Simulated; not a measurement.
# AsH₂+ (singlet): correlated methods under varied settings

What do other methods and options give for AsH₂+ (singlet) at this geometry, and how long do they take?

The runs use an electronic-structure code, Gaussian basis; the settings change from run to run.

13 further runs of the same task are left out: 2 that didn't finish, 11 set aside as unsound or not needed.

## Step 1: The system

The geometry is a PBE0/def2-TZVP stationary point (not a proven minimum) of the parent state, kept for this charge and spin. No spin-orbit coupling is included. The filled d shell of As may be among the frozen orbitals whatever the setting's name suggests; the logs give the count.

3 atoms, charge 1, spin multiplicity 1.

Atoms are counted from 1 here; the program's logs count them from 0.

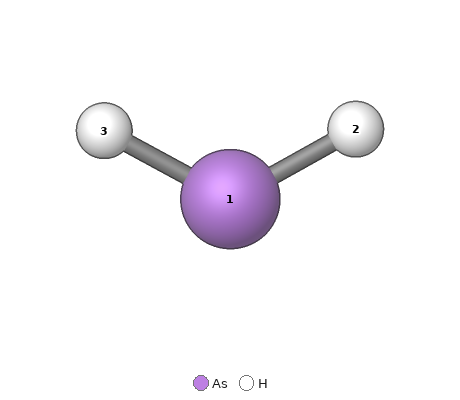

The structure; arsenic purple, hydrogen white; atoms are numbered from 1 in the order of the file.

Coordinates:

```
As    0.00000   -0.01910    0.00000
H     0.00000    0.70980   -1.32401
H     0.00000    0.70980    1.32401
```

## Step 2: MP2 on UHF/cc-pVDZ

Input file in.yaml:

```yaml
crystal:
  periodic: [false, false, false]
  atoms:
    - {symbol: As, position_ang: [0.000000, -0.019098, 0.000000]}
    - {symbol: H, position_ang: [0.000000, 0.709797, -1.324011]}
    - {symbol: H, position_ang: [0.000000, 0.709797, 1.324011]}
basis:
  gaussian: {orbitals: cc-pVDZ}
total_charge: 1
magnetization: {spin_polarized: true, initial_magnetization: 0}
correlation: {method: mp2, electrons: outside_noble_gas}
```

Command:

```
> dft run in.yaml --threads 1 --pin off --events-out ev --progress --plain --max-ram 2393MiB
```

Output:

```text
Functional definition: HF
  name "HF"
  cite "Fock, Z. Phys. 61, 126 (1930) doi:10.1007/BF01340294"
  parent pbe
  exchange = exact_x
  correlation = 0
415 factors; integrals over basis functions are off by at most 1.2e-3 eV
mean field evaluation 1: about -60816.1405 eV, gradient 5.1e0 eV
mean field evaluation 2: about -60816.1403 eV, gradient 5.1e0 eV
mean field evaluation 4: about -60816.3582 eV, gradient 2.1e-1 eV
mean field evaluation 8: about -60816.3587 eV, gradient 8.6e-6 eV
mean field evaluation 16: about -60816.6748 eV, gradient 7.5e-5 eV
mean field evaluation 32: about -60815.9764 eV, gradient 7.6e-5 eV
mean field -60816.67475645 eV, -2234.9715742767 hartree, gradient 2.5e-6 eV, S^2 0.655188; 5 other end points of the search recorded, 0 dependent functions left out
14 core orbitals not correlated: weight in the atoms' cores, before any rotation towards them, 1.000 or more for the frozen orbitals, at most 0.000 for the correlated occupied ones
reference -60816.67475645 eV, -2234.9715742767 hartree; 3, 3 occupied and 20, 20 virtual orbitals, 415 factors
second order -2.09375396 eV of doubles, -0.00000000 eV of singles
Total energy: -60818.76851041 eV, -2235.0485183156 hartree
```

Run time: 1.3 s. Hardware: 1 thread of Arm Neoverse N1, shared host.

From the report: ⟨S²⟩ of the determinant 0.655 (pure singlet: 0.00). The determinant is far from a pure spin state, so its energy mixes those of several spin states (harmless only where they are near-degenerate, as at dissociation).

## Step 3: BCCD/cc-pVDZ

in.yaml, as its differences from that of step 2:

```diff
@@ -9,3 +9,5 @@
 total_charge: 1
-magnetization: {spin_polarized: true, initial_magnetization: 0}
-correlation: {method: mp2, electrons: outside_noble_gas}
+magnetization: {spin_polarized: false}
+hamiltonian: {xc: {name: PBE0}}
+correlation: {method: bccd, electrons: all}
+output: {forces: true}
```

Launched as before.

Output, cut to the lines that bear on the results:

```text
Functional definition: PBE0
  name "PBE0"
  cite "Adamo & Barone, J. Chem. Phys. 110, 6158 (1999) doi:10.1063/1.478522"
  cite "Perdew, Burke & Ernzerhof, Phys. Rev. Lett. 77, 3865 (1996) doi:10.1103/PhysRevLett.77.3865"
  parent pbe
[...]
415 factors; integrals over basis functions are off by at most 1.2e-3 eV
[...]
mean field -60854.42619833 eV, -2236.3589141771 hartree, gradient 5.2e-6 eV, S^2 0.000000; 0 other end points of the search recorded, 0 dependent functions left out; unrestricted orbitals would lower it
[...]
reference -60816.11680095 eV, -2234.9510697903 hartree; 17, 17 occupied and 20, 20 virtual orbitals, 415 factors
second order -3.30384339 eV of doubles, -0.20431543 eV of singles
cycle   1  -3.82841850 eV  change   -3.3e-1 eV  update   5.7e-2
[...]
cycle  11  -4.06467077 eV  change    1.3e-6 eV  update   1.3e-6
[...]
Total energy: -60820.18147172 eV, -2235.1004436859 hartree
Atom 0 at     0.000000    -0.019098     0.000000 Å, force    -0.000000    -2.817599    -0.000000 eV/Å
Atom 1 at     0.000000     0.709797    -1.324011 Å, force    -0.000000     1.408800     0.416933 eV/Å
Atom 2 at     0.000000     0.709797     1.324011 Å, force    -0.000000     1.408800    -0.416933 eV/Å
Dipole moment:     0.000000     0.261069     0.000000 e Å
```

Wall time 5.5 s (1 thread of Arm Neoverse N1, shared host).

From the report: correlation -4.0647 eV; largest double amplitude 0.12.

## Step 4: CCSD(T)/6-31G

Input file in.yaml:

```yaml
crystal:
  periodic: [false, false, false]
  atoms:
    - {symbol: As, position_ang: [0.000000, -0.019098, 0.000000]}
    - {symbol: H, position_ang: [0.000000, 0.709797, -1.324011]}
    - {symbol: H, position_ang: [0.000000, 0.709797, 1.324011]}
basis:
  gaussian: {orbitals: 6-31G}
total_charge: 1
magnetization: {spin_polarized: false}
hamiltonian: {xc: {name: r2SCAN}, pseudopotentials: {relativity: scalar}}
correlation: {method: ccsd_t, electrons: all}
```

Same command.

Output, cut to the lines that bear on the results:

```text
Functional definition: r2SCAN
  name "r2SCAN"
  cite "Furness, Kaplan, Ning, Perdew & Sun, J. Phys. Chem. Lett. 11, 8208 (2020) doi:10.1021/acs.jpclett.0c02405"
  cite "Furness, Kaplan, Ning, Perdew & Sun, J. Phys. Chem. Lett. 11, 9248 (2020) doi:10.1021/acs.jpclett.0c03077"
  parent r2scan
[...]
317 factors; integrals over basis functions are off by at most 3.2e-4 eV
[...]
mean field -61387.98495858 eV, -2255.9668369572 hartree, gradient 1.1e-6 eV, S^2 0.000000; 0 other end points of the search recorded, 0 dependent functions left out; unrestricted orbitals would lower it
reference -61343.60418771 eV, -2254.3358737101 hartree; 17, 17 occupied and 16, 16 virtual orbitals, 317 factors
second order -6.88357888 eV of doubles, -0.17003749 eV of singles
cycle   1  -6.69146198 eV  change    3.6e-1 eV  update   6.0e-2
[...]
cycle  10  -6.99641224 eV  change    1.4e-6 eV  update   4.2e-6
perturbative correction -0.08672746 eV, -0.0031871754 hartree
Total energy: -61350.68732741 eV, -2254.5961742930 hartree
Relativity: scalar
```

It took 2.9 s on 1 thread of Arm Neoverse N1, shared host.

From the report: correlation -7.0831 eV; T1 0.007; largest double amplitude 0.11. The orbitals are Kohn-Sham ones, so correlation energy and T1 don't compare with those on Hartree-Fock orbitals.

## Step 5: HF/def2-SVP

Input file in.yaml:

```yaml
crystal:
  periodic: [false, false, false]
  atoms:
    - {symbol: As, position_ang: [0.000000, -0.019098, 0.000000]}
    - {symbol: H, position_ang: [0.000000, 0.709797, -1.324011]}
    - {symbol: H, position_ang: [0.000000, 0.709797, 1.324011]}
basis:
  gaussian: {orbitals: def2-SVP, fitting: {mean_field: def2-universal-jkfit}}
total_charge: 1
magnetization: {spin_polarized: true, initial_magnetization: 0}
hamiltonian: {xc: hf, pseudopotentials: {relativity: none}}
scf: {lower_state_search: off}
output: {orbitals: {seedname: orbitals}}
```

Same command.

Output:

```text
Functional definition: HF
  name "HF"
  cite "Fock, Z. Phys. 61, 126 (1930) doi:10.1007/BF01340294"
  parent pbe
  exchange = exact_x
  correlation = 0
these checks for a lower state are left out or cut short: stability, starts, cluster_reference, orbital_swaps, neighbouring_geometries, increment
302 factors; integrals over basis functions are off by at most 3.7e-1 eV
mean field evaluation 1: about -60809.3629 eV, gradient 5.8e0 eV
mean field evaluation 2: about -60809.5719 eV, gradient 1.9e0 eV
mean field evaluation 4: about -60809.5904 eV, gradient 8.9e-2 eV
mean field -60809.59053317 eV, -2234.7112338731 hartree, gradient 1.4e-6 eV, S^2 0.000000; 0 other end points of the search recorded, 0 dependent functions left out
reference -60809.59053317 eV, -2234.7112338731 hartree; 17, 17 occupied and 25, 25 virtual orbitals, 302 factors
Total energy: -60809.59053317 eV, -2234.7112338731 hartree
Checks for a lower state left out: stability, starts, cluster_reference, orbital_swaps, neighbouring_geometries, increment
```

It took 0.24 s on 1 thread of Arm Neoverse N1, shared host.

From the report: ⟨S²⟩ of the determinant 0.000 (pure singlet: 0.00).

## Step 6: CCSD(T) on RHF/cc-pVDZ

Input file in.yaml:

```yaml
crystal:
  periodic: [false, false, false]
  atoms:
    - {symbol: As, position_ang: [0.000000, -0.019098, 0.000000]}
    - {symbol: H, position_ang: [0.000000, 0.709797, -1.324011]}
    - {symbol: H, position_ang: [0.000000, 0.709797, 1.324011]}
basis:
  gaussian: {orbitals: cc-pVDZ}
total_charge: 1
magnetization: {spin_polarized: false}
correlation: {method: ccsd_t, electrons: valence}
scf: {lower_state_search: light}
output: {forces: true}
```

Launched as before.

Output, cut to the lines that bear on the results:

```text
Functional definition: HF
  name "HF"
  cite "Fock, Z. Phys. 61, 126 (1930) doi:10.1007/BF01340294"
  parent pbe
[...]
415 factors; integrals over basis functions are off by at most 1.2e-3 eV
[...]
mean field -60816.35866315 eV, -2234.9599580624 hartree, gradient 2.3e-6 eV, S^2 0.000000; 0 other end points of the search recorded, 0 dependent functions left out; unrestricted orbitals would lower it
9 core orbitals not correlated: weight in the atoms' cores, before any rotation towards them, 1.000 or more for the frozen orbitals, at most 0.000 for the correlated occupied ones
reference -60816.35866315 eV, -2234.9599580624 hartree; 8, 8 occupied and 20, 20 virtual orbitals, 415 factors
second order -2.85027761 eV of doubles, -0.00000000 eV of singles
cycle   1  -3.32607584 eV  change   -4.8e-1 eV  update   6.0e-2
[...]
cycle  11  -3.57934937 eV  change   -3.9e-7 eV  update   9.8e-7
perturbative correction -0.08235602 eV, -0.0030265279 hartree
[...]
Total energy: -60820.02036854 eV, -2235.0945232534 hartree
Atom 0 at     0.000000    -0.019098     0.000000 Å, force    -0.000000    -2.826478     0.000000 eV/Å
Atom 1 at     0.000000     0.709797    -1.324011 Å, force     0.000000     1.413239     0.371427 eV/Å
Atom 2 at     0.000000     0.709797     1.324011 Å, force    -0.000000     1.413239    -0.371427 eV/Å
Dipole moment:     0.000000     0.258698    -0.000000 e Å
```

It took 1.6 s on 1 thread of Arm Neoverse N1, shared host.

From the report: correlation -3.6617 eV; T1 0.008; largest double amplitude 0.12.

## Step 7: CCSDT on UHF/def2-SVPD

Input file in.yaml:

```yaml
crystal:
  periodic: [false, false, false]
  atoms:
    - {symbol: As, position_ang: [0.000000, -0.019098, 0.000000]}
    - {symbol: H, position_ang: [0.000000, 0.709797, -1.324011]}
    - {symbol: H, position_ang: [0.000000, 0.709797, 1.324011]}
basis:
  gaussian: {orbitals: def2-SVPD}
total_charge: 1
magnetization: {spin_polarized: true, initial_magnetization: 0}
correlation: {method: ccsdt, electrons: outside_noble_gas}
accuracy: high
output: {forces: true}
```

Same command.

Output, cut to the lines that bear on the results:

```text
Functional definition: HF
  name "HF"
  cite "Fock, Z. Phys. 61, 126 (1930) doi:10.1007/BF01340294"
  parent pbe
[...]
949 factors; integrals over basis functions are off by at most 4.2e-9 eV
[...]
mean field -60809.96155557 eV, -2234.7248686950 hartree, gradient 5.7e-8 eV, S^2 0.660719; 8 other end points of the search recorded, 0 dependent functions left out
determinant -60809.96155557 eV, -2234.7248686950 hartree, with singles and doubles -60812.81860410 eV, -2234.8298632917 hartree
determinant -60809.25692553 eV, -2234.6989740185 hartree, with singles and doubles -60812.18644889 eV, -2234.8066320162 hartree
determinant -60809.63666132 eV, -2234.7129290513 hartree, with singles and doubles -60812.89777456 eV, -2234.8327727524 hartree
14 core orbitals not correlated: weight in the atoms' cores, before any rotation towards them, 1.000 or more for the frozen orbitals, at most 0.000 for the correlated occupied ones
reference -60809.96155557 eV, -2234.7248686950 hartree; 3, 3 occupied and 37, 37 virtual orbitals, 949 factors
second order -2.17124359 eV of doubles, -0.00000000 eV of singles
cycle   1  -2.61755237 eV  change   -4.5e-1 eV  update   5.8e-2
[...]
cycle  36  -3.00607204 eV  change  -5.2e-10 eV  update  2.0e-10
[...]
Total energy: -60812.96762762 eV, -2234.8353398050 hartree
Atom 0 at     0.000000    -0.019098     0.000000 Å, force    -0.000000    -2.849723    -0.000000 eV/Å
Atom 1 at     0.000000     0.709797    -1.324011 Å, force     0.000000     1.424862     0.346420 eV/Å
Atom 2 at     0.000000     0.709797     1.324011 Å, force     0.000000     1.424862    -0.346420 eV/Å
Dipole moment:     0.000000     0.235972     0.000000 e Å
```

Wall time 3.2 min (1 thread of Arm Neoverse N1, shared host); peak memory 0.55 GiB.

From the report: ⟨S²⟩ of the determinant 0.661 (pure singlet: 0.00); correlation -3.0061 eV; T1 0.153; largest double amplitude 0.18. The determinant is far from a pure spin state, so its energy mixes those of several spin states (harmless only where they are near-degenerate, as at dissociation).

## Step 8: All runs side by side

Where basis and cores are those of an earlier FCI/cc-pVDZ run (-60819.5911 eV), and the state is the same kind, the miss against it is given.

```csv
level,correlated,functions,energy (eV),from FCI (meV),time
MP2 on UHF/cc-pVDZ,outside noble gas,37,-60818.7685,822.5,1.3 s
BCCD/cc-pVDZ (on PBE0 orbitals),all,37,-60820.1815,,5.5 s
"CCSD(T)/6-31G (on r2SCAN orbitals, relativity set)",all,33,-61350.6873,,2.9 s
HF/def2-SVP,,42,-60809.5905,,0.24 s
CCSD(T) on RHF/cc-pVDZ,valence,37,-60820.0204,,1.6 s
CCSDT on UHF/def2-SVPD,outside noble gas,54,-60812.9676,,3.2 min
```

## Step 9: Outcome

```
quantity                            value
    runs                                6
quickest              HF/def2-SVP, 0.24 s
 slowest  CCSDT on UHF/def2-SVPD, 3.2 min
```

**Reading.** Total energies in different bases, with other cores or another treatment of relativity can't be set against each other. CCSDT on UHF/def2-SVPD took 800 times as long as HF/def2-SVP; the jobs differ in more than the method.
